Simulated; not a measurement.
# Formation energy and levels of the self-interstitial H_i (6-fold void) in AlH3 (R-3c)

Wanted: the transition levels of a self-interstitial in AlH3 (R-3c), from a cell of 64 host atoms with 1 H put in.

Program: an electronic-structure code. Level of theory: place-levels on PBEsol runs: charge-transition levels and formation energies with image-charge correction and potential alignment at the atomic sites. Results are calculated unless marked as measured.

## 1. Starting point

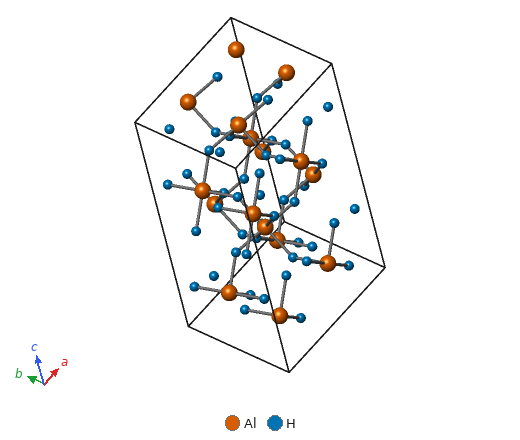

Start, viewed slightly off an axis; aluminium orange, hydrogen blue. Bonds to atoms that aren't drawn are left out.

The cell holds 65 atoms: 16 Al and 49 H. Its edges and angles: a = 9.317 Å, b = 9.317 Å, c = 9.317 Å, α = 55.6°, β = 55.6°, γ = 55.6°. It derives from AlH3 (space group R-3c). Nearest the centre at fractional (0.091, 0.091, 0.091): H65 at 0.00 Å, H15 at 1.71 Å, H22 at 1.71 Å, H37 at 1.71 Å, H36 at 1.83 Å, H19 at 1.83 Å, H16 at 1.83 Å, Al2 at 2.13 Å.

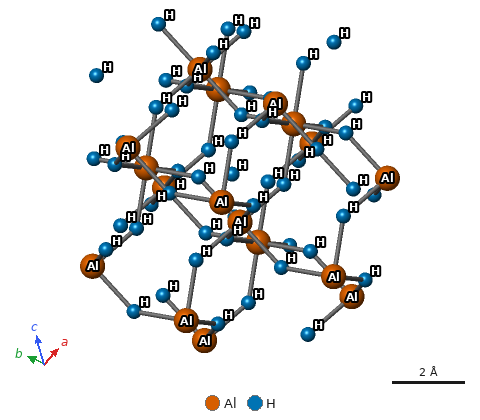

The atoms within 5 Å of the centre. Bonds to atoms that aren't drawn are left out.

As a file:

```xyz
65
Lattice="4.3455 2.5088 7.8505 -4.3455 2.5088 7.8505 0.0000 -5.0177 7.8505" Properties=species:S:1:pos:R:3 pbc="T T T"
Al    0.0000    0.0000    5.8878
Al    0.0000    0.0000    0.0000
H    -0.7552    1.2008    4.9065
H     1.4175    0.0536    4.9065
H     0.6623    1.2544    6.8691
H    -1.4175   -0.0536    6.8691
H     0.7552   -1.2008    6.8691
H    -0.6623   -1.2544    4.9065
Al    0.0000   -2.5088    9.8131
Al    0.0000   -2.5088    3.9252
H    -0.7552   -1.3081    8.8318
H     1.4175   -2.4552    8.8318
H     0.6623   -1.2544   10.7944
H    -1.4175   -2.5625   10.7944
H     0.7552   -3.7096   10.7944
H    -0.6623   -3.7633    8.8318
Al   -2.1727    1.2544    9.8131
Al   -2.1727    1.2544    3.9252
H    -2.9279    2.4552    8.8318
H    -0.7552    1.3081    8.8318
H    -1.5104    2.5088   10.7944
H    -3.5902    1.2008   10.7944
H    -1.4175    0.0536   10.7944
H    -2.8350    0.0000    8.8318
Al   -2.1727   -1.2544   13.7383
Al   -2.1727   -1.2544    7.8505
H    -2.9279   -0.0536   12.7570
H    -0.7552   -1.2008   12.7570
H    -1.5104    0.0000   14.7196
H    -3.5902   -1.3081   14.7196
H    -1.4175   -2.4552   14.7196
H    -2.8350   -2.5088   12.7570
Al    2.1727    1.2544    9.8131
Al    2.1727    1.2544    3.9252
H     1.4175    2.4552    8.8318
H     3.5902    1.3081    8.8318
H     2.8350    2.5088   10.7944
H     0.7552    1.2008   10.7944
H     2.9279    0.0536   10.7944
H     1.5104    0.0000    8.8318
Al    2.1727   -1.2544   13.7383
Al    2.1727   -1.2544    7.8505
H     1.4175   -0.0536   12.7570
H     3.5902   -1.2008   12.7570
H     2.8350    0.0000   14.7196
H     0.7552   -1.3081   14.7196
H     2.9279   -2.4552   14.7196
H     1.5104   -2.5088   12.7570
Al    0.0000    2.5088   13.7383
Al    0.0000    2.5088    7.8505
H    -0.7552    3.7096   12.7570
H     1.4175    2.5625   12.7570
H     0.6623    3.7633   14.7196
H    -1.4175    2.4552   14.7196
H     0.7552    1.3081   14.7196
H    -0.6623    1.2544   12.7570
Al    0.0000    0.0000   17.6635
Al    0.0000    0.0000   11.7757
H    -0.7552    1.2008   16.6822
H     1.4175    0.0536   16.6822
H     0.6623    1.2544   18.6448
H    -1.4175   -0.0536   18.6448
H     0.7552   -1.2008   18.6448
H    -0.6623   -1.2544   16.6822
H     0.0000    0.0000    2.1330
```

Screening for the image-charge correction: ε∞ = (4.97, 4.97, 5.17), ε0 = (11.61, 11.61, 14.44), computed on the host (DFPT, PBEsol).

The cell's shortest repeat is 8.7 Å.

## 2. What was run first

Levels follow from differences of total energies between charge states, each relaxed by itself.

Each atom starts 0.08 Å or so off its site in a random direction: a symmetric start keeps its symmetry, and would miss off-centre moves and Jahn–Teller distortions. Forces are taken at one point at (¼, ¼, ¼). The cell holds 1 electron more than the neutral one, with a uniform background that keeps it neutral on the whole.

One of the inputs; charge, spin and start change from state to state.

Contents of qm1.relax/input.yaml:

```yaml
crystal:
  lattice:
    - [2.17272665, 1.25442433, 3.92522725]
    - [-2.17272665, 1.25442433, 3.92522725]
    - [0.0, -2.50884861, 3.92522727]
  atoms:
    - { symbol: Al, position: [0.5, 0.5, 0.5] }
    - { symbol: Al, position: [0.0, 0.0, 0.0] }
    - { symbol: H, position: [0.40241194, 0.75, 0.09758806] }
    - { symbol: H, position: [0.75, 0.09758806, 0.40241194] }
    - { symbol: H, position: [0.90241194, 0.59758806, 0.25] }
    - { symbol: H, position: [0.25, 0.90241194, 0.59758806] }
    - { symbol: H, position: [0.59758806, 0.25, 0.90241194] }
    - { symbol: H, position: [0.09758806, 0.40241194, 0.75] }
  supercell: [2, 2, 2]
  defects:
    - { interstitial: { symbol: H, position: [0.090567, 0.090567, 0.090567] } }
total_charge: -1
basis:
  ecutwfc: 420
  xc_grid: 2
hamiltonian:
  xc: pbesol
kpoints:
  mp_grid: { grid: [1, 1, 1], shift: [0.25, 0.25, 0.25] }
scf:
  occupations: { method: fixed }
  max_iter: 80
output:
  forces: true
  charged_corrections:
    epsilon: [4.97, 4.97, 5.17]
    static_epsilon: [11.61, 11.61, 14.44]
relax:
  f_tol: 0.02
  max_steps: 80
  random_displacement: { amplitude: 0.08, seed: 6241 }
checkpoint:
  write: "../qm1.relax.run"
  compress: false
  write_wavefunctions: true
  write_every: 100000
```

On the command line:

```sh
dft run input.yaml --threads 2 --pin off --max-ram 3768MiB --backend cpu --events-out ev --progress --plain --runs-dir out
```

The run of this state that the levels use, under PBEsol:

Contents of qm1.point/input.yaml:

```yaml
crystal:
  checkpoint: "../qm1.relax.run"
  host: checkpoint
total_charge: -1
basis:
  ecutwfc: 420
  xc_grid: 2
hamiltonian:
  xc: pbesol
kpoints:
  mp_grid: { grid: [1, 1, 1], shift: [0.25, 0.25, 0.25] }
scf:
  occupations: { method: fixed }
  max_iter: 80
output:
  forces: true
  eigenvalues: true
  charged_corrections:
    epsilon: [4.97, 4.97, 5.17]
    static_epsilon: [11.61, 11.61, 14.44]
    defect_position: [0.090567, 0.090567, 0.090567]
  eigenstates: { localisation: true }
  populations: true
  band_densities: [{ bands: [v1, v1] }, { bands: [c1, c1] }]
  write_density: true
  write_potential: true
  volumetric_format: npy
  elf: true
checkpoint:
  read: "../qm1.relax.run"
  write: "../qm1.point.run"
  compress: false
  write_wavefunctions: false
  write_every: 100000
```

Relaxations under PBEsol at one point at (¼, ¼, ¼); times on 2 threads of Intel Xeon Platinum 8259CL at 2.50GHz (Skylake/Cascade Lake), shared host:

| charge | moment (μB) | occupations | outcome | steps | largest displacement against the far atoms (Å) | time |
| --- | --- | --- | --- | --- | --- | --- |
| −1 | 0 | fixed | converged | 27 | 0.88 | 83 s |
| 0 | 1 | fixed | converged | 20 | 0.84 | 2.3 min |
| +1 | 0 | fixed | converged | 14 | 1.67 | 43 s |

Single points under PBEsol at one point at (¼, ¼, ¼); times on 2 threads of Intel Xeon Platinum 8259CL at 2.50GHz (Skylake/Cascade Lake), shared host:

| charge | moment (μB) | occupations | outcome | time |
| --- | --- | --- | --- | --- |
| −1 | 0 | fixed | converged | 4.3 s |
| 0 | 1 | fixed | converged | 18 s |
| +1 | 0 | fixed | converged | 4.3 s |

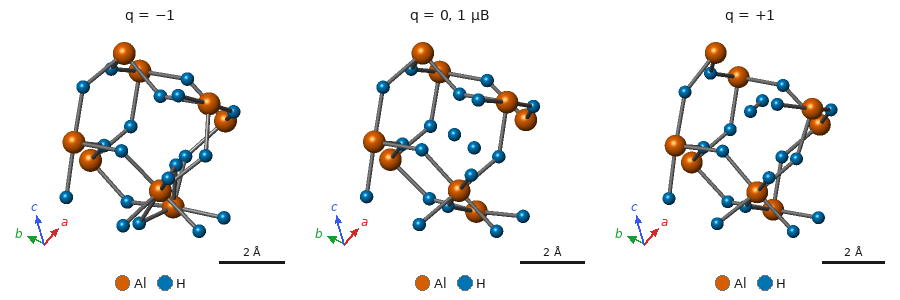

The structures near the centre after relaxation with PBEsol, by charge.

Distances (Å) from H65 to the nearest atoms after relaxation with PBEsol:

| charge | moment (μB) | 1. | 2. | 3. | 4. | 5. | 6. |
| --- | --- | --- | --- | --- | --- | --- | --- |
| −1 | 0 | Al 1.74 | Al 1.77 | H 1.97 | H 2.02 | H 2.13 | H 2.22 |
| 0 | 1 | H 0.86 | H 1.66 | H 1.66 | H 2.37 | H 2.37 | H 2.38 |
| +1 | 0 | H 0.80 | H 1.93 | Al 2.20 | Al 2.22 | H 2.24 | H 2.25 |

## 3. Placing the levels, PBEsol

A charged cell interacts with its images and the background, and its potential has another zero than the host's. place-levels removes the first by a point-charge model, screened by the static dielectric constant since the ions have relaxed around the charge, and the second by comparing potentials at atoms far from the defect.

The host is a run of the defect-free crystal in the same cutoffs, grids and k-points, so that basis and sampling errors cancel in part in the differences. The host is run in a cell of 8 atoms on a matching mesh. Its band edges are searched through the zone by a band path, so the gap is smaller than, or equal to, that on the mesh. Chemical potentials are energies per atom of H (H2 molecule), run with the same functional and cutoff.

Contents of levels.point.yaml:

```yaml
host:
  run: host.point.run
states: [qm1.point.run, q0_M1.point.run, qp1.point.run]
geometry_from:
  qm1.point.run: qm1.relax.run
  q0_M1.point.run: q0_M1.relax.run
  qp1.point.run: qp1.relax.run
  host.point.run: host.relax.run
chemical_potentials:
  H:
    energy: -15.609288
    dataset: "<sha256 of the dataset>"
```

On the command line:

```sh
dft place-levels levels.point.yaml -- --threads 2 --pin off --max-ram 3768MiB
```

Numbers of over 12 decimals in the logs are rounded to 6 here.

The log of the run:

```text
[... repeated set-up lines and file paths are left out, and long positions are rounded to six places ...]
(+1/0) 2.838 eV above the valence edge, in the conduction band; not on the lower envelope
(0/-1) 2.294 eV above the valence edge, 0.038 eV under the conduction edge; not on the lower envelope
(+1/-1) 2.566 eV above the valence edge, in the conduction band: charges between them are lowest nowhere
formation energy of charge +1: -1.089 eV with the Fermi level at the valence edge
formation energy of charge 0: +1.748 eV with the Fermi level at the valence edge
formation energy of charge -1: +4.043 eV with the Fermi level at the valence edge
  edges by pbesol, gap 2.332 eV; the host is sampled to repeats of 8.69 Å
  the defect's cells are sampled to repeats of 8.69 Å, like sampling
  charge +1: -9160.9196 eV with its correction of +0.239 eV, at epsilon [11.61, 11.61, 14.44], aligned at sites: +0.0307 eV, mean over 8 atomic sites at or beyond 4.35 Å from the defect at [0.0906, 0.0906, 0.0906], with +0.000000 for the charge's moments and [...]
  charge 0: +0.000 eV for its dipole among its images, +0.000 omitted
  charge -1: -9152.6864 eV with its correction of +0.111 eV, at epsilon [11.61, 11.61, 14.44], aligned at sites: +0.0973 eV, mean over 8 atomic sites at or beyond 4.35 Å from the defect at [0.0906, 0.0906, 0.0906], with +0.000000 for the charge's moments and [...]
  of states[2] (qp1.point.run): how wide its charge is, is not read beside other atoms or cores, and a band state would take no correction. [...]
  of states[1] (q0_M1.point.run): its displacements don't fall off away from the defect: farther atoms stand 0.021 Å off the host's places. [...]
  of states[0] (qm1.point.run): how wide its charge is, is not read beside other atoms or cores, and a band state would take no correction. [...]
```

Run time: 0.24 s. Hardware: 2 threads of Intel Xeon Platinum 8259CL at 2.50GHz (Skylake/Cascade Lake), shared host.

Under PBEsol the gap is 2.33 eV, (+1/0) 2.84 (outside the gap), (0/−1) 2.29 eV.

Levels between the charges placed, in eV above the valence top:

|  | gap (eV) | (+1/0) | (0/−1) |
| --- | --- | --- | --- |
| PBEsol | 2.33 | 2.84 | 2.29 |

Corrections by state:

| charge | moment (μB) | image terms and alignment (eV) | band filling (eV) | ε used | over the lowest of its charge, as the program ranks them, band filling apart (eV) |
| --- | --- | --- | --- | --- | --- |
| +1 | 0.0 | 0.239 | - | principal values (11.61, 11.61, 14.44) | 0.000 |
| 0 | 1.0 | 0.000 | - | - | 0.000 |
| −1 | 0.0 | 0.111 | - | principal values (11.61, 11.61, 14.44) | 0.000 |

From the program's caveats on the states, each cut to its opening words:

- charge +1, −1: how wide its charge is, is not read beside other atoms or cores, and a band state would take no correction
- charge +1: its alignment with the host at atomic sites is doubtful: the bonds of the host's hydrogens, which are not read, differ in the charged cell from the host's by [...]
- charge 0 (1 μB): its displacements don't fall off away from the defect: farther atoms stand 0.021 Å off the host's places
- charge 0 (1 μB): flagged: stability check not made
- charge −1: its alignment with the host at atomic sites is doubtful: the mean over the far sites moves by +0.0536 eV from their farther parts to their nearer, more than [...]
- charge −1: its displacements don't fall off away from the defect: farther atoms stand 0.032 Å off the host's places

The host's formation energy from the elements is -0.030 eV per atom; it sets how far the chemical potentials can move.

Limit set by the element alone; other compounds of these elements are not counted. Chemical potentials from the elements' reference states: Al 0.00 eV, H -0.04 eV. Formation energies (Al-rich), with the Fermi level at the valence top and at the conduction bottom (gap 2.33 eV):

| charge | at valence top (eV) | at conduction bottom (eV) | correction included (eV) |
| --- | --- | --- | --- |
| +1 | -1.05 | 1.28 | 0.24 |
| 0 | 1.79 | 1.79 | 0.00 |
| −1 | 4.08 | 1.75 | 0.11 |

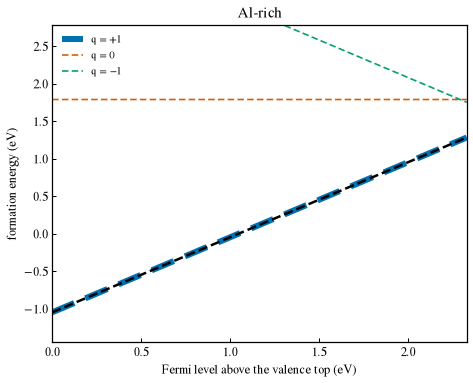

Formation energy against Fermi level; the thick line follows the lowest charge state.

Limit set by the element alone; other compounds of these elements are not counted. Chemical potentials from the elements' reference states: H 0.00 eV, Al -0.12 eV. Formation energy by charge state (H-rich; gap 2.33 eV):

| charge | at valence top (eV) | at conduction bottom (eV) | correction included (eV) |
| --- | --- | --- | --- |
| +1 | -1.09 | 1.24 | 0.24 |
| 0 | 1.75 | 1.75 | 0.00 |
| −1 | 4.04 | 1.71 | 0.11 |

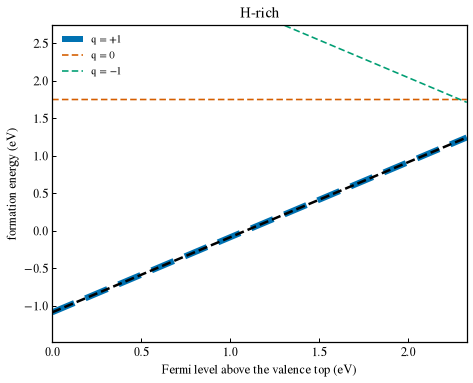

Formation energy against Fermi level; the thick line follows the lowest charge state.

## 4. Placing the levels, r2SCAN

r2SCAN on the same structure is run to see how far the result rests on the functional, though not on the errors that semilocal functionals share.

qm1.r2scan/input.yaml, as its differences from qm1.point/input.yaml of step 2:

```diff
@@ -5,6 +5,6 @@
 basis:
-  ecutwfc: 420
+  ecutwfc: 500
   xc_grid: 2
 hamiltonian:
-  xc: pbesol
+  xc: r2scan
 kpoints:
@@ -12,3 +12,3 @@
 scf:
-  occupations: { method: fixed }
+  occupations: { method: fermi_dirac, width: 0.01 }
   max_iter: 80
@@ -27,6 +27,4 @@
   volumetric_format: npy
-  elf: true
 checkpoint:
-  read: "../qm1.relax.run"
-  write: "../qm1.point.run"
+  write: "../qm1.r2scan.run"
   compress: false
```

Elapsed: 14 s, on 2 threads; peak memory 0.99 GiB.

Contents of levels.r2scan.yaml:

```yaml
host:
  run: host.r2scan.run
states: [qm1.r2scan.run, q0_M1.r2scan.run, qp1.r2scan.run]
geometry_from:
  qm1.r2scan.run: qm1.relax.run
  q0_M1.r2scan.run: q0_M1.relax.run
  qp1.r2scan.run: qp1.relax.run
  host.r2scan.run: host.relax.run
chemical_potentials:
  H:
    energy: -15.945667
    dataset: "<sha256 of the dataset>"
```

On the command line:

```sh
dft place-levels levels.r2scan.yaml -- --threads 2 --pin off --max-ram 3768MiB
```

The log of the run:

```text
(+1/0) 3.413 eV above the valence edge, in the conduction band; not on the lower envelope
[...]
(+1/-1) 3.024 eV above the valence edge, 0.152 eV under the conduction edge: charges between them are lowest nowhere
formation energy of charge +1: -1.142 eV with the Fermi level at the valence edge
formation energy of charge 0: +2.271 eV with the Fermi level at the valence edge
formation energy of charge -1: +4.905 eV with the Fermi level at the valence edge
  edges by r2scan, gap 3.176 eV; the host is sampled to repeats of 8.69 Å
[... the lines on each state left out ...]
```

Elapsed: 0.24 s, on 2 threads.

Under r2SCAN the gap is 3.18 eV, (+1/0) 3.41 (outside the gap), (0/−1) 2.63 eV; the steps are inverted, so the lowest state changes at (+1/−1) 3.02 eV; the stage before (PBEsol) gave a gap of 2.33 eV and levels within 0.58 eV of these.

## 5. Cost and result

Levels between neighbouring charges, in eV above each run's own valence top:

|  | gap (eV) | (+1/0) | (0/−1) | CPU time a state at this stage (restarts are quicker than cold starts) |
| --- | --- | --- | --- | --- |
| PBEsol, (¼, ¼, ¼) | 2.33 | 2.84 | 2.29 | 17 s |
| r2SCAN on PBEsol structures, (¼, ¼, ¼) | 3.18 | 3.41 | 2.63 | 61 s |

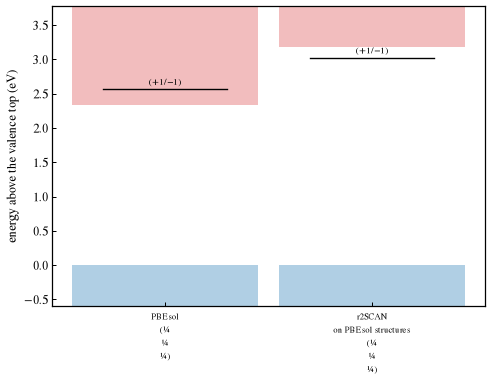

Levels between stable charges at each rung, each against its own band edges (shaded).

## 6. What came out

```yaml
gap_of_the_host: 2.33 eV (PBEsol)
level_plus_1_over_0: 2.84 eV above the valence top, past the conduction bottom, not a change between lowest states
level_0_minus_1: 2.29 eV above the valence top, not a change between lowest states
lowest_of_the_charges_placed_just_above_the_valence_top_0p02_ev: +1
lowest_of_the_charges_placed_just_below_the_conduction_bottom_0p02_ev: +1
lowest_formation_energy_at_mid_gap_of_the_charges_run_al_rich: 0.12 eV
lowest_formation_energy_at_mid_gap_of_the_charges_run_h_rich: 0.08 eV
```

What this shows: Of the charges placed (−1, 0 and +1), +1 is the lowest from 0.02 eV above the valence top to 0.02 eV below the conduction bottom, a gap of 2.33 eV. Charges above +1 were not placed, so these runs say nothing of levels that involve them. States placed: +1 at 0 μB; 0 at 1 μB; −1 at 0 μB. Other spin states or structures, where not listed, weren't placed. At charge −1, 0 and +1 the atom put in ends up to 1.7 Å from its starting place, so the name tells the start alone and the levels can join different sites. At these k-points the host's energy lies 0.021 eV an atom over its dense-mesh value, so formation energies, which change the electron count of bands, can be off by tenths of an eV. The program doubts the alignment of potentials for at least one state, a sign that the cell is small. Limits: one k-point off the zone centre stands for the whole zone; the images are only 8.7 Å apart; PBEsol makes the gap too small and tends to spread out bound carriers.

[Logs are printed without paths, hosts, clocks, repeated set-up lines and the standing remarks that a program may print on its own settings, such as how far it seeks lower states.]

[Hosts, paths, dates, database ids (printed as entryN), source tags and the programs' standing remarks are cut or masked in the printed files.]

[Where a table of states has a column of steps, it counts the stored structures, which are thinned; the runs took as many ionic steps or more.]

[A defect's name tells the site on which it was built; relaxed atoms can leave that site.]

[For some hosts the program warned that the k-mesh of the response run may be too coarse for force constants and the static dielectric constant; such warnings are not shown here.]
